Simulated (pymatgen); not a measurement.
# NiC₂N₂S₂ seen with X-rays and with neutrons

NiC₂N₂S₂ in the monoclinic space group C2/m, a = 10.507 Å, b = 3.619 Å, c = 6.163 Å and β = 107.5°. The two patterns below are simulations from the same structure, for Cu Kα radiation (1.5418 Å) and neutrons of 1.594 Å (without magnetic scattering). The axis Q = 4π sin θ/λ doesn’t depend on the wavelength, so lines of the same planes stand at the same place.

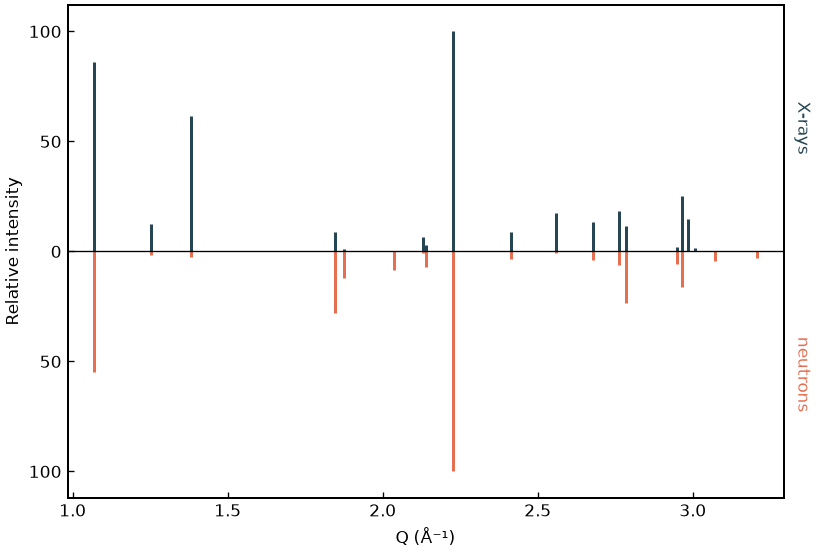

(111), at d = 2.823 Å, is the strongest line with both in the range shown. (201̄) goes from 61 % with X-rays to 3 % with neutrons. X-rays scatter from electrons, so Ni with 28 of them outweighs C with 6, and the atoms' scattering falls off towards high Q. Neutrons scatter from nuclei, without such a fall-off, and with scattering lengths that have nothing to do with the number of electrons: 10.3 fm for Ni, 2.8 fm for S, 9.4 fm for N and 6.6 fm for C. The X-ray pattern was computed with the atoms at rest, the neutron pattern with B factors of 0.9 to 1.6 Å². Both patterns are scaled to their strongest line in the range shown; lines under about 1 % are missing.

What the underlying runs cost (pymatgen, NiC2S2N2), all on 1 thread of Arm Neoverse V2, shared host:

| run | wall time |
| --- | --- |
| X-ray powder pattern | 1.3 s |
| neutron powder pattern | 1.3 s |
